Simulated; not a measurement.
# AlBH₆N+: functionals against CCSD(T) at one geometry

The atoms stand at a structure displaced at random from a GFN2-xTB minimum. How far do the functionals agree with CCSD(T) there?

Program: an electronic-structure code, Gaussian basis. Level of theory: single points in def2-TZVPP. These are calculated values, not measurements.

Cores are frozen in the correlated methods.

## Step 1: The system as given

SMILES `[NH3+][BH][AlH2]`, 9 atoms, charge 1, spin multiplicity 1.

Atoms are counted from 1 here; the program's logs count them from 0.

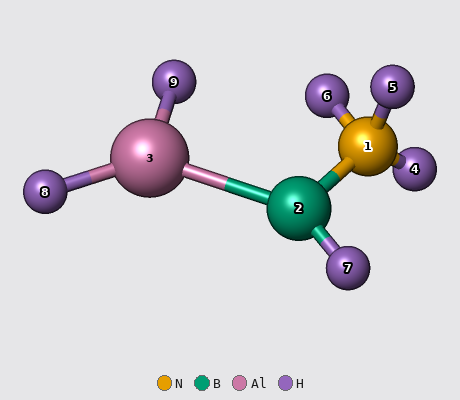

Start geometry, drawn with nitrogen amber, boron teal, aluminium pink, hydrogen purple; atoms are numbered from 1 in the order of the file.

As a file:

| atom | x (Å) | y (Å) | z (Å) |
| --- | --- | --- | --- |
| N1 | -0.58920 | 0.78090 | -0.64740 |
| B2 | 0.51000 | -0.17430 | -0.85830 |
| Al3 | 0.73170 | -1.20370 | 1.08810 |
| H4 | -1.41660 | 0.79100 | -1.10320 |
| H5 | -0.15380 | 1.74600 | -0.45380 |
| H6 | -0.94900 | 0.71110 | 0.36120 |
| H7 | 0.72870 | -0.14830 | -1.99720 |
| H8 | 1.57390 | -2.34980 | 1.58750 |
| H9 | -0.39090 | -0.59250 | 1.89770 |

## Step 2: CCSD(T)/def2-TZVPP

run/in.yaml reads:

```yaml
crystal:
  periodic: [false, false, false]
  atoms:
    - {symbol: N, position_ang: [-0.589200, 0.780900, -0.647400]}
    - {symbol: B, position_ang: [0.510000, -0.174300, -0.858300]}
    - {symbol: Al, position_ang: [0.731700, -1.203700, 1.088100]}
    - {symbol: H, position_ang: [-1.416600, 0.791000, -1.103200]}
    - {symbol: H, position_ang: [-0.153800, 1.746000, -0.453800]}
    - {symbol: H, position_ang: [-0.949000, 0.711100, 0.361200]}
    - {symbol: H, position_ang: [0.728700, -0.148300, -1.997200]}
    - {symbol: H, position_ang: [1.573900, -2.349800, 1.587500]}
    - {symbol: H, position_ang: [-0.390900, -0.592500, 1.897700]}
basis:
  gaussian: {orbitals: def2-TZVPP}
total_charge: 1
correlation: {method: ccsd_t}
output: {forces: true}
```

The command line of these runs was not kept.

Standard output:

```text
Functional definition: HF
  name "HF"
  cite "Fock, Z. Phys. 61, 126 (1930) doi:10.1007/BF01340294"
  parent pbe
  exchange = exact_x
  correlation = 0
1082 factors; integrals over basis functions are off by at most 1.2e-3 eV
mean field evaluation 1: about -8819.9409 eV, gradient 4.4e1 eV
mean field evaluation 2: about -8819.9403 eV, gradient 4.4e1 eV
mean field evaluation 4: about -8824.2573 eV, gradient 3.0e0 eV
mean field evaluation 8: about -8824.3008 eV, gradient 1.2e-1 eV
mean field evaluation 16: about -8824.3021 eV, gradient 4.8e-1 eV
mean field -8824.30090428 eV, -324.2870769063 hartree, gradient 1.9e-6 eV, S^2 0.000000; 0 other end points of the search recorded, 0 dependent functions left out
7 core orbitals not correlated: weight in the atoms' cores, before any rotation towards them, 1.000 or more for the frozen orbitals, at most 0.000 for the correlated occupied ones
reference -8824.30090428 eV, -324.2870769063 hartree; 8, 8 occupied and 173, 173 virtual orbitals, 1082 factors
second order -10.61276598 eV of doubles, -0.00000000 eV of singles
cycle   1  -11.37609117 eV  change   -7.6e-1 eV  update   7.0e-2
cycle   2  -11.74414255 eV  change   -3.7e-1 eV  update   2.4e-2
cycle   3  -11.76971709 eV  change   -2.6e-2 eV  update   7.6e-3
cycle   4  -11.76741477 eV  change    2.3e-3 eV  update   2.8e-3
cycle   5  -11.76785261 eV  change   -4.4e-4 eV  update   8.9e-4
cycle   6  -11.76771362 eV  change    1.4e-4 eV  update   3.2e-4
cycle   7  -11.76764274 eV  change    7.1e-5 eV  update   1.1e-4
cycle   8  -11.76767536 eV  change   -3.3e-5 eV  update   4.7e-5
cycle   9  -11.76768149 eV  change   -6.1e-6 eV  update   1.9e-5
cycle  10  -11.76767223 eV  change    9.3e-6 eV  update   9.3e-6
cycle  11  -11.76767634 eV  change   -4.1e-6 eV  update   5.0e-6
cycle  12  -11.76767654 eV  change   -2.0e-7 eV  update   2.6e-6
perturbative correction -0.35678982 eV, -0.0131117842 hartree
the calculation of the forces begins
Total energy: -8836.42537064 eV, -324.7326428268 hartree
Atom 0 at    -0.589200     0.780900    -0.647400 Å, force     1.366388     3.078574     6.594281 eV/Å
Atom 1 at     0.510000    -0.174300    -0.858300 Å, force     0.946815    -1.584395    -0.066385 eV/Å
Atom 2 at     0.731700    -1.203700     1.088100 Å, force     0.708053    -0.209575    -0.866948 eV/Å
Atom 3 at    -1.416600     0.791000    -1.103200 Å, force    -3.049549     0.579034    -3.167176 eV/Å
Atom 4 at    -0.153800     1.746000    -0.453800 Å, force    -0.758215    -1.000805    -1.455119 eV/Å
Atom 5 at    -0.949000     0.711100     0.361200 Å, force     0.324139    -0.535302    -1.013688 eV/Å
Atom 6 at     0.728700    -0.148300    -1.997200 Å, force     0.748358    -0.408289    -0.650989 eV/Å
Atom 7 at     1.573900    -2.349800     1.587500 Å, force     0.620729    -0.623718     0.136880 eV/Å
Atom 8 at    -0.390900    -0.592500     1.897700 Å, force    -0.906719     0.704475     0.489144 eV/Å
Dipole moment:    -0.478136     0.820027    -0.427761 e Å
```

Run time: 61 s. Hardware: 4 threads, shared host; peak memory 3.8 GiB.

## Step 3: PBE0-D4/def2-TZVPP

Edit run/in.yaml of step 2 so:

```diff
@@ -15,3 +15,3 @@
 total_charge: 1
-correlation: {method: ccsd_t}
-output: {forces: true}
+hamiltonian: {xc: pbe0, dispersion: d4}
+output: {forces: true, orbitals: {seedname: orbitals}}
```

The log in run was not kept; the run's report gives a total energy of -8847.248226 eV.

Run time: 1.4 s. Hardware: 4 threads, shared host; peak memory 0.37 GiB.

## Step 4: wB97M-V/def2-TZVPP

Edit run/in.yaml of step 3 so:

```diff
@@ -15,3 +15,3 @@
 total_charge: 1
-hamiltonian: {xc: pbe0, dispersion: d4}
-output: {forces: true, orbitals: {seedname: orbitals}}
+hamiltonian: {xc: {name: wB97M-V}}
+output: {forces: true}
```

Standard output:

```text
Functional definition: wB97M-V
  name "wB97M-V"
  cite "Mardirossian & Head-Gordon, J. Chem. Phys. 144, 214110 (2016) doi:10.1063/1.4952647"
  cite "Becke, J. Chem. Phys. 107, 8554 (1997) doi:10.1063/1.475007"
  cite "Vydrov & Van Voorhis, J. Chem. Phys. 133, 244103 (2010) doi:10.1063/1.3521275"
  # Of w^i u^j: cxij and so on, Table III.
  parameter omega = 0.3/bohr
  parameter cx = 0.15
  parameter cx01 = 1.007
  parameter cx10 = 0.259
  parameter css00 = 0.443
  parameter css04 = -1.437
  parameter css10 = -4.535
  parameter css20 = -3.390
  parameter css43 = 4.278
  parameter cos00 = 1.000
  parameter cos10 = 1.358
  parameter cos20 = 2.924
  parameter cos21 = -8.812
  parameter cos60 = -1.390
  parameter cos61 = 9.142
  parameter b = 6.0
  parameter c = 0.01
  gx(w, u) = 1 - cx + cx01*u + cx10*w
  gss(w, u) = css00 + css04*u^4 + css10*w + css20*w^2 + css43*w^4*u^3
  gos(w, u) = cos00 + cos10*w + (cos20 + cos21*u)*w^2 + (cos60 + cos61*u)*w^6
  exchange = spin_sum(e_x_unif_sr(omega)*gx(b97_w, b97_u_x)) + cx*exact_x_sr(omega) + exact_x_lr(omega)
  correlation = spin_sum(e_c_pw_mod_same_spin*gss(b97_w, b97_u_same))
      + integral(e_c_pw_mod_opposite_spin*gos(b97_w_opposite, b97_u_opposite)) + vv10(b, c)
950 factors; their error is unknown
265 factors; integrals over basis functions are off by at most 1.2e-5 eV
mean field evaluation 1: about -8844.0150 eV, gradient 6.3e1 eV
mean field evaluation 2: about -8845.8433 eV, gradient 5.4e1 eV
mean field evaluation 4: about -8851.3459 eV, gradient 7.9e-1 eV
mean field evaluation 8: about -8851.3474 eV, gradient 3.5e-1 eV
mean field evaluation 16: about -8851.3475 eV, gradient 6.2e-5 eV
mean field -8851.34753555 eV, -325.2810222727 hartree, gradient 6.2e-5 eV, S^2 0.000000; 0 other end points of the search recorded, 0 dependent functions left out
the calculation of the forces begins
reference -8851.34759100 eV, -325.2810243105 hartree; 15, 15 occupied and 173, 173 virtual orbitals, 950 factors
Total energy: -8851.34759100 eV, -325.2810243105 hartree
Atom 0 at    -0.589200     0.780900    -0.647400 Å, force     1.561764     2.893909     6.526944 eV/Å
Atom 1 at     0.510000    -0.174300    -0.858300 Å, force     0.799803    -1.426957    -0.057809 eV/Å
Atom 2 at     0.731700    -1.203700     1.088100 Å, force     0.697111    -0.204673    -0.877821 eV/Å
Atom 3 at    -1.416600     0.791000    -1.103200 Å, force    -3.033958     0.558877    -3.149418 eV/Å
Atom 4 at    -0.153800     1.746000    -0.453800 Å, force    -0.744782    -1.025106    -1.433365 eV/Å
Atom 5 at    -0.949000     0.711100     0.361200 Å, force     0.330027    -0.536106    -1.010158 eV/Å
Atom 6 at     0.728700    -0.148300    -1.997200 Å, force     0.699805    -0.407264    -0.538253 eV/Å
Atom 7 at     1.573900    -2.349800     1.587500 Å, force     0.538567    -0.523676     0.098135 eV/Å
Atom 8 at    -0.390900    -0.592500     1.897700 Å, force    -0.848335     0.670996     0.441747 eV/Å
Dipole moment:    -0.481113     0.819478    -0.414789 e Å
```

Run time: 3.4 s. Hardware: 4 threads, shared host; peak memory 0.49 GiB.

## Step 5: r2SCAN-D4/def2-TZVPP

Edit run/in.yaml of step 4 so:

```diff
@@ -15,3 +15,3 @@
 total_charge: 1
-hamiltonian: {xc: {name: wB97M-V}}
+hamiltonian: {xc: r2scan, dispersion: d4}
 output: {forces: true}
```

The log in run was not kept; the run's report gives a total energy of -8850.911954 eV.

Run time: 1.6 s. Hardware: 4 threads, shared host; peak memory 0.23 GiB.

## Step 6: PBE-D4/def2-TZVPP

Edit run/in.yaml of step 5 so:

```diff
@@ -15,3 +15,3 @@
 total_charge: 1
-hamiltonian: {xc: r2scan, dispersion: d4}
+hamiltonian: {xc: pbe, dispersion: d4}
 output: {forces: true}
```

The log in run was not kept; the run's report gives a total energy of -8846.123523 eV.

Wall time 0.9 s (4 threads, shared host); peak memory 0.2 GiB.

## Step 7: revPBE-D4/def2-TZVPP

Edit run/in.yaml of step 6 so:

```diff
@@ -15,3 +15,3 @@
 total_charge: 1
-hamiltonian: {xc: pbe, dispersion: d4}
+hamiltonian: {xc: {name: revPBE}, dispersion: d4}
 output: {forces: true}
```

The log in run was not kept; the run's report gives a total energy of -8851.324480 eV.

Wall time 1 s (4 threads, shared host); peak memory 0.21 GiB.

## Step 8: wB97X-V/def2-TZVPP

Edit run/in.yaml of step 7 so:

```diff
@@ -15,3 +15,3 @@
 total_charge: 1
-hamiltonian: {xc: {name: revPBE}, dispersion: d4}
+hamiltonian: {xc: {name: wB97X-V}}
 output: {forces: true}
```

The log in run was not kept; the run's report gives a total energy of -8851.470757 eV.

It took 3.2 s on 4 threads, shared host; peak memory 0.47 GiB.

## Step 9: Side by side

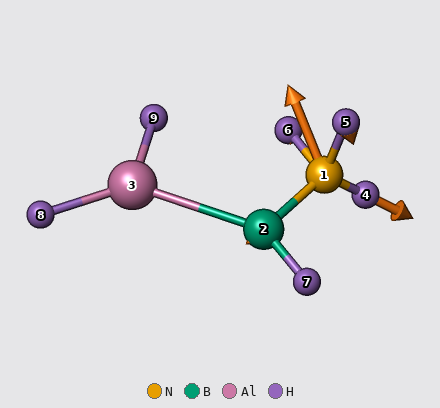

Forces at CCSD(T); the longest arrow is 7.40 eV/Å.

| method | RMS force component (eV/Å) | RMS error against CCSD(T) (eV/Å) | angle to CCSD(T) forces (°) |
| --- | --- | --- | --- |
| CCSD(T) | 1.803 | reference | reference |
| PBE0-D4 | 1.778 | 0.126 | 3.9 |
| wB97M-V | 1.772 | 0.078 | 2.3 |
| r2SCAN-D4 | 1.755 | 0.117 | 3.4 |
| PBE-D4 | 1.739 | 0.246 | 7.7 |
| revPBE-D4 | 1.756 | 0.210 | 6.6 |
| wB97X-V | 1.817 | 0.053 | 1.6 |

Energy less the free neutral atoms in their ground states at the same level (atoms from separate runs):

Differences are taken before rounding.

| method | rung | energy less atoms (kcal/mol) | from CCSD(T) (kcal/mol) |
| --- | --- | --- | --- |
| PBE-D4 | GGA | -452.7 | -17.5 |
| revPBE-D4 | GGA | -439.7 | -4.4 |
| r2SCAN-D4 | meta-GGA | -450.0 | -14.7 |
| PBE0-D4 | hybrid | -447.5 | -12.2 |
| wB97X-V | range-separated hybrid | -455.3 | -20.0 |
| wB97M-V | range-separated hybrid | -456.0 | -20.8 |
| Hartree-Fock | wavefunction | -300.4 | +134.8 |
| MP2 | wavefunction | -436.0 | -0.7 |
| CCSD | wavefunction | -430.0 | +5.3 |
| CCSD(T) | wavefunction | -435.3 | 0 |

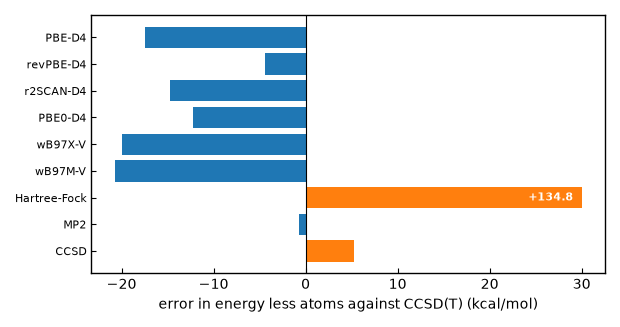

Error of each method against CCSD(T). Bars with a number in them are cut short.

Cost and force error (times from a shared host):

| method | time | RMS force error (eV/Å) |
| --- | --- | --- |
| CCSD(T) | 61 s | 0 |
| PBE0-D4 | 1.4 s | 0.126 |
| wB97M-V | 3.4 s | 0.078 |
| r2SCAN-D4 | 1.6 s | 0.117 |
| PBE-D4 | 0.9 s | 0.246 |
| revPBE-D4 | 1 s | 0.210 |
| wB97X-V | 3.2 s | 0.053 |

## Step 10: Results

```
                                  quantity                                                                                             value
energy less free atoms, CCSD(T)/def2-TZVPP                                                                                   -435.3 kcal/mol
                       RMS force component                                                              1.739 to 1.817 eV/Å over the methods
                           RMS force error  PBE0-D4 0.126, wB97M-V 0.078, r2SCAN-D4 0.117, PBE-D4 0.246, revPBE-D4 0.210, wB97X-V 0.053 eV/Å
                    HOMO and LUMO, PBE0-D4                                                                               -12.83 and -8.01 eV
                             T1 diagnostic                                                                                             0.008
```

What this shows: Against CCSD(T) the functionals' energies less atoms differ by -20.8 to -4.4 kcal/mol, PBE-D4 by -17.5 kcal/mol. CCSD(T) in triple zeta still lacks some correlation energy of the bonds, so part of these gaps is its own basis error and they don't rank the functionals. On forces the order runs from wB97X-V to PBE-D4. Frozen-core CCSD(T) forces in triple zeta carry basis errors of their own, and this is one geometry, so small gaps rank nothing.
